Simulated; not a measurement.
# BiClO: the cell at several levels of theory

Cell and atoms of the known phase of BiClO (P4/nmm) with 6 atoms a cell are relaxed in turn with PBE-D3(BJ), r2SCAN+rVV10 and PBE-D4.

Code: an electronic-structure code. PAW datasets, plane waves, zero pressure. Calculated at 0 K for a non-magnetic cell.

## 1. Starting point

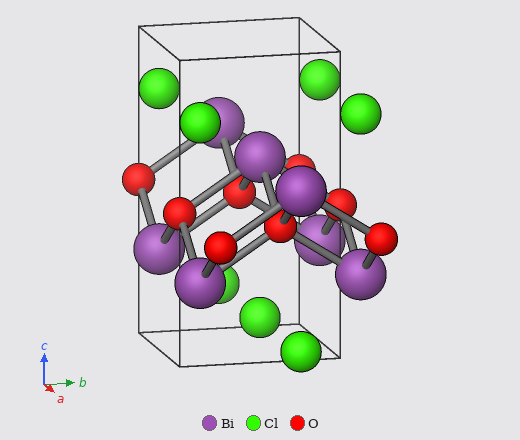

The cell seen slightly off an axis (bismuth purple, chlorine green, oxygen red). 2×1×1 cells are drawn.

The structure in full:

```
CELL_PARAMETERS angstrom
3.88551 0.00000 0.00000
0.00000 3.88551 0.00000
0.00000 0.00000 7.34890
ATOMIC_POSITIONS crystal
Bi 0.50000 0.00000 0.32904
Bi 0.00000 0.50000 0.67096
Cl 0.00000 0.50000 0.14720
Cl 0.50000 0.00000 0.85280
O 0.00000 0.00000 0.50000
O 0.50000 0.50000 0.50000
```

## 2. Relaxation with PBE-D3(BJ)

input.yaml

```yaml
crystal:
  lattice:
    - [3.88551, 0.0, 0.0]
    - [0.0, 3.88551, 0.0]
    - [0.0, 0.0, 7.3489]
  atoms:
    - { symbol: Bi, position: [0.5, 0.0, 0.32904] }
    - { symbol: Bi, position: [0.0, 0.5, 0.67096] }
    - { symbol: Cl, position: [0.0, 0.5, 0.1472] }
    - { symbol: Cl, position: [0.5, 0.0, 0.8528] }
    - { symbol: O, position: [0.0, 0.0, 0.5] }
    - { symbol: O, position: [0.5, 0.5, 0.5] }
kpoints:
  mp_grid: { grid: [6, 6, 4] }
hamiltonian:
  xc: pbe
  dispersion: d3bj
scf:
  occupations: { method: fermi_dirac, width: 0.02 }
relax:
  f_tol: 0.005
  cell: {}
```

Output:

```text
Engine: dft, x86_64-unknown-linux-gnu
Pseudopotentials: kind: paw
Pseudopotential: Bi, paw, valence charge 15, recommended cutoff 420 eV (normal), Bi.paw
Pseudopotential: Cl, paw, valence charge 7, recommended cutoff 420 eV (normal), Cl.paw
Pseudopotential: O, paw, valence charge 6, recommended cutoff 420 eV (normal), O.paw
Functional definition: PBE
  parameter kappa = 0.804
  parameter beta = 0.06672455060314922
  exchange = pbe_x(kappa = kappa, mu = beta*pi^2/3)
  correlation = pbe_c(beta = beta)
Crystal: 6 atoms, lattice volume = 110.948 Å³
Basis set: ecut = 420 eV, 2177 PW (Γ), exchange–correlation on 54×54×100 points (8 copies of the dense FFT grid, shifted against one another)
Bands: 34, of which v1, the nominal top of the filled ones, is band 28 counted from 1 (27 counted from 0)
Symmetry: 16 space group operations
Space group: P4/nmm (ITA 129), of the structure as read, at distance tolerance 4.8e-5 Å
k-points: 30 of 144
Non-local potential: Bi, projectors of the file, l = 0: 2, l = 1: 2, l = 2: 2, l = 3: 2
Non-local potential: Cl, projectors of the file, l = 0: 2, l = 1: 2, l = 2: 2
Non-local potential: O, projectors of the file, l = 0: 2, l = 1: 2, l = 2: 1
PAW form: soft (Blöchl's): semilocal exchange-correlation on the pseudo side does not see the compensation charge
PAW one-centre angular grid: Bi, 590 points (default); XC on 64 Gauss nodes
PAW one-centre angular grid: Cl, 110 points (default); XC on 64 Gauss nodes
PAW one-centre angular grid: O, 110 points (default); XC on 64 Gauss nodes
Initial density: superposition of atomic densities (neutral atoms: chi_scale 0, normalization atom), corrected by the library's trained network
Initial wavefunctions: pseudopotential atomic-orbital guess
Functional: x = pbe(κ = 0.804, μ = 0.2195149727645171), c = pbe(β = 0.06672455060314922)
SCF iter   1: F=—  HF=-28091.163140 eV  |F-HF|=—  |Δ(HF+E_count)|=         —  Δρ=1.37e-3  dr2=1.27e-3  ethr=1.77e-3  ⟨swp⟩=8.3  Hψ=4555  notcnv=0
preconditioner: auto → Resta (q_TF=auto, 2.434 Å⁻¹)  ε∞=3.5  [insulator: Δε(μ)=2.677 eV  Ē_g=16.754 eV  σ=0.020 eV  W_gap=1.00  n_scr=28 (ndim 8)  ℏωp=26.4 eV  f_vac=0.006  D(μ)=0.00/eV (n_scr^D=0)  ε∞_Penn≈3.5]
SCF iter   2: F=—  HF=-28091.165489 eV  |F-HF|=—  |Δ(HF+E_count)|=   2.35e-3  Δρ=7.62e-4  dr2=5.38e-4  ethr=2.26e-6  ⟨swp⟩=2.9  Hψ=2480  notcnv=0
SCF iter   3: F=—  HF=-28091.165893 eV  |F-HF|=—  |Δ(HF+E_count)|=   4.05e-4  Δρ=1.78e-4  dr2=4.87e-5  ethr=9.61e-7  ⟨swp⟩=2.0  Hψ=1460  notcnv=0
SCF iter   4: F=—  HF=-28091.165846 eV  |F-HF|=—  |Δ(HF+E_count)|=   4.73e-5  Δρ=6.90e-5  dr2=5.14e-6  ethr=8.70e-8  ⟨swp⟩=2.9  Hψ=1821  notcnv=0
iter 5 did not close the SCF: its close was put off for the readings that it lacked (scf_convergence_deferred on its scf_iter line)
SCF iter   5: F=-28091.165847 eV  HF=-28091.165847 eV  |F-HF|=5.31e-8  |Δ(HF+E_count)|=   1.04e-6  Δρ=9.29e-6  dr2=9.21e-8  ethr=9.18e-9  ⟨swp⟩=3.0  Hψ=1864  notcnv=0
SCF iter   6: F=-28091.165847 eV  HF=-28091.165847 eV  |F-HF|=3.89e-9  |Δ(HF+E_count)|=   6.60e-8  Δρ=2.66e-6  dr2=7.49e-9  ethr=1.64e-10  ⟨swp⟩=3.0  Hψ=4251  notcnv=0
SCF 1 converged in 6 iterations: F = -28091.165847 eV  dr2 = 7.49e-9
relax step   1: F+E_penalty+E_count = -28091.16584712 eV  Δ(F+E_penalty+E_count) = +0.000e0 eV  max|allowed force component| = 3.475e-1 eV/Å  Δτ_max = 0.0000 Å  P = +1.659 GPa  Ω = 110.948 Å³  (6 SCF iters, dr2 threshold 1.00e-7 eV, accepted)
Crystal: 6 atoms, lattice volume = 112.827 Å³
Basis set: ecut = 420 eV, 2201 PW (Γ), exchange–correlation on 54×54×100 points (8 copies of the dense FFT grid, shifted against one another)
Initial density: handed on by an earlier stage of this run
Initial wavefunctions: those handed on with the density
iter 1 solved again at ethr=1.80e-5 eV; its pass at ethr=3.10e-3 eV (dr2=1.01e-2 eV) is discarded
SCF iter   1: F=—  HF=-28091.170244 eV  |F-HF|=—  |Δ(HF+E_count)|=         —  Δρ=3.48e-3  dr2=9.93e-3  ethr=1.80e-5  ⟨swp⟩=1.8  Hψ=5237  notcnv=0
preconditioner: auto → Resta (q_TF=auto, 2.428 Å⁻¹)  ε∞=3.5  [insulator: Δε(μ)=2.688 eV  Ē_g=16.576 eV  σ=0.020 eV  W_gap=1.00  n_scr=36 (ndim 8)  ℏωp=26.2 eV  f_vac=0.009  D(μ)=0.00/eV (n_scr^D=0)  ε∞_Penn≈3.5]
SCF iter   2: F=—  HF=-28091.168407 eV  |F-HF|=—  |Δ(HF+E_count)|=   1.84e-3  Δρ=1.51e-3  dr2=1.79e-3  ethr=1.77e-5  ⟨swp⟩=3.0  Hψ=2011  notcnv=0
SCF iter   3: F=—  HF=-28091.168213 eV  |F-HF|=—  |Δ(HF+E_count)|=   1.93e-4  Δρ=3.18e-4  dr2=9.64e-5  ethr=3.20e-6  ⟨swp⟩=2.2  Hψ=1653  notcnv=0
SCF iter   4: F=—  HF=-28091.168187 eV  |F-HF|=—  |Δ(HF+E_count)|=   2.63e-5  Δρ=3.59e-5  dr2=1.18e-6  ethr=1.72e-7  ⟨swp⟩=2.2  Hψ=1643  notcnv=0
iter 5 did not close the SCF: its close was put off for the readings that it lacked (scf_convergence_deferred on its scf_iter line)
SCF iter   5: F=-28091.168189 eV  HF=-28091.168189 eV  |F-HF|=6.27e-8  |Δ(HF+E_count)|=   1.66e-6  Δρ=9.19e-6  dr2=9.13e-8  ethr=2.10e-9  ⟨swp⟩=2.0  Hψ=1782  notcnv=0
SCF iter   6: F=-28091.168189 eV  HF=-28091.168189 eV  |F-HF|=1.06e-9  |Δ(HF+E_count)|=   8.09e-8  Δρ=2.17e-6  dr2=7.15e-9  ethr=1.63e-10  ⟨swp⟩=2.0  Hψ=3502  notcnv=0
SCF 2 converged in 6 iterations: F = -28091.168189 eV  dr2 = 7.15e-9
relax step   2: F+E_penalty+E_count = -28091.16818885 eV  Δ(F+E_penalty+E_count) = -2.342e-3 eV  max|allowed force component| = 3.057e-1 eV/Å  Δτ_max = 0.0257 Å  P = -0.947 GPa  Ω = 112.827 Å³  energy of the carried Pulay correction = -2.895e-3 eV  (6 SCF iters, dr2 threshold 6.00e-7 eV, accepted)
Crystal: 6 atoms, lattice volume = 112.508 Å³
iter 1 solved again at ethr=4.00e-6 eV; its pass at ethr=3.10e-3 eV (dr2=2.24e-3 eV) is discarded
SCF iter   1: F=—  HF=-28091.174834 eV  |F-HF|=—  |Δ(HF+E_count)|=         —  Δρ=1.72e-3  dr2=2.08e-3  ethr=4.00e-6  ⟨swp⟩=2.0  Hψ=5089  notcnv=0
preconditioner: auto → Resta (q_TF=auto, 2.429 Å⁻¹)  ε∞=3.5  [insulator: Δε(μ)=2.685 eV  Ē_g=16.641 eV  σ=0.020 eV  W_gap=1.00  n_scr=36 (ndim 8)  ℏωp=26.2 eV  f_vac=0.010  D(μ)=0.00/eV (n_scr^D=0)  ε∞_Penn≈3.5]
SCF iter   2: F=—  HF=-28091.174372 eV  |F-HF|=—  |Δ(HF+E_count)|=   4.62e-4  Δρ=7.94e-4  dr2=4.68e-4  ethr=3.71e-6  ⟨swp⟩=2.2  Hψ=1843  notcnv=0
SCF iter   3: F=—  HF=-28091.174227 eV  |F-HF|=—  |Δ(HF+E_count)|=   1.45e-4  Δρ=1.68e-4  dr2=3.30e-5  ethr=8.36e-7  ⟨swp⟩=2.6  Hψ=1848  notcnv=0
SCF iter   4: F=—  HF=-28091.174231 eV  |F-HF|=—  |Δ(HF+E_count)|=   4.50e-6  Δρ=2.72e-5  dr2=7.29e-7  ethr=5.89e-8  ⟨swp⟩=2.7  Hψ=1897  notcnv=0
iter 5 did not close the SCF: its close was put off for the readings that it lacked (scf_convergence_deferred on its scf_iter line)
SCF iter   5: F=-28091.174232 eV  HF=-28091.174232 eV  |F-HF|=2.76e-9  |Δ(HF+E_count)|=   4.25e-7  Δρ=7.39e-6  dr2=6.13e-8  ethr=1.30e-9  ⟨swp⟩=2.5  Hψ=1812  notcnv=0
SCF iter   6: F=-28091.174232 eV  HF=-28091.174232 eV  |F-HF|=2.36e-9  |Δ(HF+E_count)|=   1.58e-8  Δρ=1.43e-6  dr2=2.19e-9  ethr=1.10e-10  ⟨swp⟩=1.9  Hψ=3416  notcnv=0
SCF 3 converged in 6 iterations: F = -28091.174232 eV  dr2 = 2.19e-9
relax step   3: F+E_penalty+E_count = -28091.17423179 eV  Δ(F+E_penalty+E_count) = -6.043e-3 eV  max|allowed force component| = 4.188e-2 eV/Å  Δτ_max = 0.0161 Å  P = -0.204 GPa  Ω = 112.508 Å³  energy of the carried Pulay correction = -2.407e-3 eV  (6 SCF iters, dr2 threshold 6.00e-7 eV, accepted)
Crystal: 6 atoms, lattice volume = 112.100 Å³
Basis set: ecut = 420 eV, 2193 PW (Γ), exchange–correlation on 54×54×100 points (8 copies of the dense FFT grid, shifted against one another)
iter 1 solved again at ethr=4.96e-7 eV; its pass at ethr=3.10e-3 eV (dr2=2.78e-4 eV) is discarded
SCF iter   1: F=—  HF=-28091.175429 eV  |F-HF|=—  |Δ(HF+E_count)|=         —  Δρ=4.47e-4  dr2=2.49e-4  ethr=4.96e-7  ⟨swp⟩=2.6  Hψ=5055  notcnv=0
preconditioner: auto → Resta (q_TF=auto, 2.430 Å⁻¹)  ε∞=3.5  [insulator: Δε(μ)=2.683 eV  Ē_g=16.653 eV  σ=0.020 eV  W_gap=1.00  n_scr=28 (ndim 8)  ℏωp=26.2 eV  f_vac=0.009  D(μ)=0.00/eV (n_scr^D=0)  ε∞_Penn≈3.5]
SCF iter   2: F=—  HF=-28091.175349 eV  |F-HF|=—  |Δ(HF+E_count)|=   7.98e-5  Δρ=2.08e-4  dr2=6.92e-5  ethr=4.45e-7  ⟨swp⟩=2.0  Hψ=1844  notcnv=0
SCF iter   3: F=—  HF=-28091.175267 eV  |F-HF|=—  |Δ(HF+E_count)|=   8.21e-5  Δρ=4.83e-5  dr2=4.20e-6  ethr=1.24e-7  ⟨swp⟩=2.4  Hψ=1833  notcnv=0
iter 4 did not close the SCF: its close was put off for the readings that it lacked (scf_convergence_deferred on its scf_iter line)
SCF iter   4: F=-28091.175267 eV  HF=-28091.175266 eV  |F-HF|=5.08e-8  |Δ(HF+E_count)|=   4.65e-7  Δρ=1.00e-5  dr2=9.80e-8  ethr=7.50e-9  ⟨swp⟩=2.6  Hψ=1701  notcnv=0
iter 5 did not close the SCF: its close was put off for the readings that it lacked (scf_convergence_deferred on its scf_iter line)
SCF iter   5: F=-28091.175267 eV  HF=-28091.175267 eV  |F-HF|=7.49e-10  |Δ(HF+E_count)|=   7.21e-8  Δρ=2.29e-6  dr2=8.82e-9  ethr=1.75e-10  ⟨swp⟩=2.5  Hψ=1847  notcnv=0
SCF iter   6: F=-28091.175267 eV  HF=-28091.175267 eV  |F-HF|=3.35e-10  |Δ(HF+E_count)|=   4.13e-9  Δρ=5.19e-7  dr2=2.88e-10  ethr=1.57e-11  ⟨swp⟩=1.9  Hψ=3055  notcnv=0
SCF 4 converged in 6 iterations: F = -28091.175267 eV  dr2 = 2.88e-10
relax step   4: F+E_penalty+E_count = -28091.17526653 eV  Δ(F+E_penalty+E_count) = -1.035e-3 eV  max|allowed force component| = 8.708e-3 eV/Å  Δτ_max = 0.0041 Å  P = +0.043 GPa  Ω = 112.100 Å³  energy of the carried Pulay correction = -1.780e-3 eV  (6 SCF iters, dr2 threshold 1.60e-7 eV, accepted)
Crystal: 6 atoms, lattice volume = 112.136 Å³
iter 1 solved again at ethr=6.06e-9 eV; its pass at ethr=3.10e-3 eV (dr2=3.39e-6 eV) is discarded
SCF iter   1: F=—  HF=-28091.175264 eV  |F-HF|=—  |Δ(HF+E_count)|=         —  Δρ=5.37e-5  dr2=3.03e-6  ethr=6.06e-9  ⟨swp⟩=2.6  Hψ=4948  notcnv=0
preconditioner: auto → Resta (q_TF=auto, 2.430 Å⁻¹)  ε∞=3.5  [insulator: Δε(μ)=2.685 eV  Ē_g=16.649 eV  σ=0.020 eV  W_gap=1.00  n_scr=28 (ndim 8)  ℏωp=26.2 eV  f_vac=0.009  D(μ)=0.00/eV (n_scr^D=0)  ε∞_Penn≈3.5]
SCF iter   2: F=—  HF=-28091.175231 eV  |F-HF|=—  |Δ(HF+E_count)|=   3.26e-5  Δρ=2.53e-5  dr2=8.17e-7  ethr=5.41e-9  ⟨swp⟩=2.0  Hψ=1528  notcnv=0
SCF iter   3: F=—  HF=-28091.175231 eV  |F-HF|=—  |Δ(HF+E_count)|=   1.47e-7  Δρ=4.15e-6  dr2=2.58e-8  ethr=1.46e-9  ⟨swp⟩=2.7  Hψ=1566  notcnv=0
iter 4 did not close the SCF: its close was put off for the readings that it lacked (scf_convergence_deferred on its scf_iter line)
SCF iter   4: F=-28091.175231 eV  HF=-28091.175231 eV  |F-HF|=3.64e-10  |Δ(HF+E_count)|=   5.49e-9  Δρ=9.30e-7  dr2=9.88e-10  ethr=4.60e-11  ⟨swp⟩=2.0  Hψ=1432  notcnv=0
iter 5 did not close the SCF: its close was put off for the readings that it lacked (scf_convergence_deferred on its scf_iter line)
SCF iter   5: F=-28091.175231 eV  HF=-28091.175231 eV  |F-HF|=7.28e-12  |Δ(HF+E_count)|=  6.40e-10  Δρ=2.48e-7  dr2=7.87e-11  ethr=1.76e-12  ⟨swp⟩=2.0  Hψ=1835  notcnv=0
SCF iter   6: F=-28091.175231 eV  HF=-28091.175231 eV  |F-HF|=7.28e-12  |Δ(HF+E_count)|=  9.46e-11  Δρ=5.69e-8  dr2=3.74e-12  ethr=1.00e-12  ⟨swp⟩=2.0  Hψ=2758  notcnv=0
SCF 5 converged in 6 iterations: F = -28091.175231 eV  dr2 = 3.74e-12
relax step   5: F+E_penalty+E_count = -28091.17523132 eV  Δ(F+E_penalty+E_count) = +3.522e-5 eV  max|allowed force component| = 7.657e-4 eV/Å  Δτ_max = 0.0016 Å  P = -0.002 GPa  Ω = 112.136 Å³  energy of the carried Pulay correction = -1.835e-3 eV  (6 SCF iters, dr2 threshold 6.80e-9 eV, accepted)
Initial wavefunctions: pseudopotential atomic-orbital guess (no wavefunctions were taken with the density)
iter 1 solved again at ethr=1.15e-7 eV; its pass at ethr=3.10e-3 eV (dr2=6.46e-5 eV) is discarded
SCF iter   1: F=—  HF=-28091.177066 eV  |F-HF|=—  |Δ(HF+E_count)|=         —  Δρ=1.10e-4  dr2=8.60e-7  ethr=1.15e-7  ⟨swp⟩=4.0  Hψ=7493  notcnv=0
SCF iter   2: F=—  HF=-28091.177180 eV  |F-HF|=—  |Δ(HF+E_count)|=   1.13e-4  Δρ=5.47e-5  dr2=1.69e-7  ethr=1.54e-9  ⟨swp⟩=2.1  Hψ=1743  notcnv=0
SCF iter   3: F=—  HF=-28091.177204 eV  |F-HF|=—  |Δ(HF+E_count)|=   2.36e-5  Δρ=5.83e-6  dr2=3.86e-9  ethr=3.03e-10  ⟨swp⟩=2.0  Hψ=1559  notcnv=0
iter 4 did not close the SCF: its close was put off for the readings that it lacked (scf_convergence_deferred on its scf_iter line)
SCF iter   4: F=-28091.177204 eV  HF=-28091.177204 eV  |F-HF|=4.37e-11  |Δ(HF+E_count)|=   2.24e-7  Δρ=2.88e-7  dr2=5.74e-11  ethr=6.90e-12  ⟨swp⟩=2.0  Hψ=1560  notcnv=0
iter 5 did not close the SCF: its close was put off for the readings that it lacked (scf_convergence_deferred on its scf_iter line)
SCF iter   5: F=-28091.177204 eV  HF=-28091.177204 eV  |F-HF|=5.82e-11  |Δ(HF+E_count)|=  2.18e-11  Δρ=1.14e-7  dr2=7.24e-12  ethr=1.00e-12  ⟨swp⟩=1.0  Hψ=1020  notcnv=0
iter 6 did not close the SCF: its close was put off for the readings that it lacked (scf_convergence_deferred on its scf_iter line)
SCF iter   6: F=-28091.177204 eV  HF=-28091.177204 eV  |F-HF|=3.64e-12  |Δ(HF+E_count)|=  6.55e-11  Δρ=1.66e-8  dr2=2.56e-13  ethr=1.00e-12  ⟨swp⟩=1.0  Hψ=1020  notcnv=0
iter 7 did not close the SCF: its close was put off for the readings that it lacked (scf_convergence_deferred on its scf_iter line)
SCF iter   7: F=-28091.177204 eV  HF=-28091.177204 eV  |F-HF|=3.64e-12  |Δ(HF+E_count)|=  7.28e-12  Δρ=5.58e-9  dr2=1.92e-14  ethr=1.00e-12  ⟨swp⟩=1.0  Hψ=1020  notcnv=0
SCF iter   8: F=-28091.177204 eV  HF=-28091.177204 eV  |F-HF|=3.64e-12  |Δ(HF+E_count)|=  7.28e-12  Δρ=8.85e-10  dr2=6.87e-16  ethr=1.00e-12  ⟨swp⟩=2.0  Hψ=2673  notcnv=0
SCF 6 converged in 8 iterations: F = -28091.177204 eV  dr2 = 6.87e-16
relax step   6: F+E_penalty+E_count = -28091.17720373 eV  Δ(F+E_penalty+E_count) = -1.972e-3 eV  max|allowed force component| = 7.440e-4 eV/Å  Δτ_max = 0.0000 Å  P = +0.021 GPa  Ω = 112.136 Å³  stress off target by 3.33e-2 GPa  SCF on the basis re-selected at this cell (its energy is not comparable with the rows above)  (8 SCF iters)
basis re-selected at this cell: Δ(F+E_penalty+E_count) = -1.972e-3 eV, ΔP = +0.023 GPa vs the last step (what re-selecting the basis moved, of the pressure what is left beyond the Pulay correction that the steps carried, after the strain that the cell walked since its last selection, with what the two solves' SCF thresholds leave and, on support functions, any second-order correction that the steps lacked; it is no measure of the basis error at this ecutwfc). This SCF's stress stands 3.33e-2 GPa from its target on what of the cell is left free (relax.cell.stress_tol is 5.00e-2 GPa) and its largest allowed force component is 7.44e-4 eV/Å (relax.f_tol is 5.00e-3 eV/Å): within both
SCF converged after 8 iterations
Free energy (F): -28091.177204 eV
Harris-Foulkes:  -28091.177204 eV  (|F-HF|=3.64e-12)
Internal energy: -28091.177204 eV  (E = F + TS)
E sigma→0 (E₀):  -28091.177204 eV
Fermi energy:    9.075282 eV
--- Per-component energies (eV) ---
  E_band       = -202.537831
  E_kinetic    = 1274.699391
  E_local      = -4696.184827  (includes V_loc(G=0)·N_el)
  E_nonlocal   = 1282.025569
  E_hartree    = 1649.461583
  E_xc         = -667.279911
  E_vxc        = -724.133912  (∫ρ·V_xc dr)
  E_paw        = -22960.459543  (= ΣΔE_a)
  E_vpaw       = -637.871415  (= ΣTr[D̂ρ^β])
  E_aug_tail   = 0.004197  (compensation charges beyond the density's cutoff)
  E_ewald      = -3971.702017
  E_disp       = -1.741647  (pairwise vdW)
  E_smearing   = -0.000000  (= −TS)
  E_closure    = -0.000000  (closes the sum)
  Σ components = -28091.177204   (vs F -28091.177204, Δ=0.00e0)
--- Forces (eV/Å), atoms counted from 1 ---
  atom   1  Bi     0.00000000     0.00000000    -0.00043950
  atom   2  Bi     0.00000000     0.00000000     0.00043950
  atom   3  Cl     0.00000000     0.00000000    -0.00074400
  atom   4  Cl     0.00000000     0.00000000     0.00074400
  atom   5  O      0.00000000     0.00000000     0.00000000
  atom   6  O      0.00000000     0.00000000     0.00000000
  max |Σ_I F_I| component: 5.55e-17 eV/Å
--- Stress (GPa, compression-positive) ---
        0.033323      -0.000000       0.000000
       -0.000000       0.033323       0.000000
        0.000000       0.000000      -0.003307
  P = ⅓ Tr σ = 0.0211 GPa (0.211 kbar)
--- Band table (eV; the first three rows and the last of 30) ---
  k-point 0: bands = ["-14.1670", "-13.9810", "-13.9797", "-13.9797", "-13.9718", "-13.9411", "-13.9280", "-13.9144", "-13.9144", "-13.9034", "-10.4755", "-8.0001", "-5.9617", "-5.6190", "-1.4750", "0.9716", "3.4225", "3.4225", "5.7888", "6.2056", "6.3065", "6.3065", "6.3216", "6.3216", "6.7504", "6.7504", "6.7926", "7.0501", "10.8898", "11.6053", "13.0789", "13.0789", "14.9376", "14.9376"]
  k-point 1: bands = ["-14.1670", "-13.9810", "-13.9796", "-13.9796", "-13.9716", "-13.9412", "-13.9280", "-13.9146", "-13.9146", "-13.9034", "-10.4730", "-8.0001", "-6.0750", "-5.5038", "-1.4083", "0.8401", "3.4408", "3.4408", "5.6690", "5.9723", "5.9723", "6.2046", "6.5520", "6.5520", "6.8556", "6.8556", "7.0318", "7.2721", "10.6334", "11.2316", "13.0958", "13.0958", "14.8535", "14.8535"]
  k-point 2: bands = ["-14.1670", "-13.9811", "-13.9794", "-13.9794", "-13.9715", "-13.9413", "-13.9280", "-13.9147", "-13.9147", "-13.9034", "-10.4706", "-8.0001", "-6.1541", "-5.4229", "-1.3342", "0.7038", "3.4601", "3.4601", "5.5738", "5.8214", "5.8214", "6.2034", "6.5898", "6.5898", "6.9692", "6.9692", "7.3508", "7.4285", "10.3979", "10.8299", "13.1147", "13.1147", "14.7680", "14.7680"]
  k-point 29: bands = ["-14.1521", "-14.1521", "-13.9633", "-13.9633", "-13.9172", "-13.9172", "-13.9144", "-13.9144", "-13.9072", "-13.9072", "-8.7802", "-8.7802", "-5.3357", "-5.3357", "-1.8992", "-1.8992", "3.2778", "3.2778", "5.0251", "5.0251", "5.5094", "5.5094", "6.0194", "6.0194", "6.3603", "6.3603", "7.2158", "7.2158", "12.2229", "12.2229", "13.8106", "13.8106", "14.3191", "14.3191"]
--- Relaxed structure (5 steps of the walk, 5 accepted, 1 SCFs on fresh bases) ---
  F+E_penalty+E_count = -28091.17720373 eV   max|allowed force component| = 7.440e-4 eV/Å   (the final SCF, on the basis selected at the relaxed cell)
  cell:  # Å, volume = 112.1359 Å³
    - [3.905674394434634, -3.1146724328047068e-34, 0.0]
    - [-3.1146724328047068e-34, 3.905674394434634, 0.0]
    - [0.0, 0.0, 7.351106573656055]
  atoms:
    - { symbol: Bi, position: [0.5000000000000001, 1.6135084466094501e-37, 0.3271798554348684] }
    - { symbol: Bi, position: [1.92007505146526e-36, 0.5000000000000001, 0.6728201445651315] }
    - { symbol: Cl, position: [-7.760975628191516e-36, 0.5000000000000001, 0.146250914033727] }
    - { symbol: Cl, position: [0.5000000000000001, 1.6135084466094662e-36, 0.8537490859662729] }
    - { symbol: O, position: [5.0180112689554296e-36, -2.1621013184566803e-36, 0.5] }
    - { symbol: O, position: [0.5000000000000001, 0.5000000000000001, 0.5] }
```

Wall time 31 s (1 × GPU with 2 threads of an x86-64 CPU, shared host); peak host memory 1.2 GiB.

The path of the relaxation:

```
step  energy change (meV/atom)  largest force (eV/Å)  pressure (GPa)  volume (Å³/atom)
   1                       0.0                0.3475            1.66            18.491
   2                      -0.4                0.3057           -0.95            18.805
   3                      -1.4                0.0419           -0.20            18.751
   4                      -1.6                0.0087            0.04            18.683
   5                      -1.6                0.0008            0.00            18.689
   6                      -1.9                0.0007            0.02            18.689
```

Step 6 solves the same cell on a plane-wave basis chosen anew, so the energy can jump there without a move.

The table lists every geometry solved, with passes on a fresh basis, whose energies don't compare exactly with the rows above.

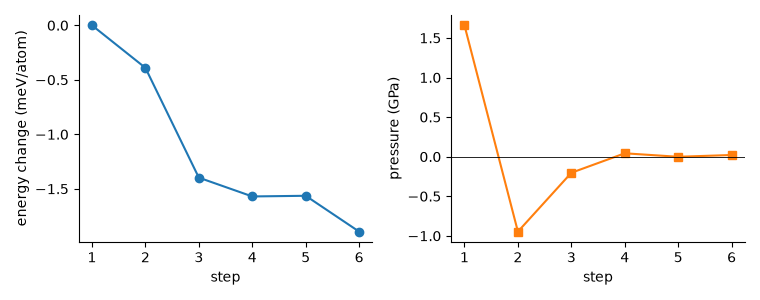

How energy and pressure fell into place.

|  | before | after | change |
| --- | --- | --- | --- |
| a (Å) | 3.886 | 3.906 | +0.52 % |
| c (Å) | 7.349 | 7.351 | +0.03 % |
| volume (Å³/atom) | 18.491 | 18.689 | +1.07 % |
| shortest distance (Å) | 2.314 | 2.330 | +0.70 % |
| space group | P4/nmm | P4/nmm | same |

(Part 1 of 3 ends here.)
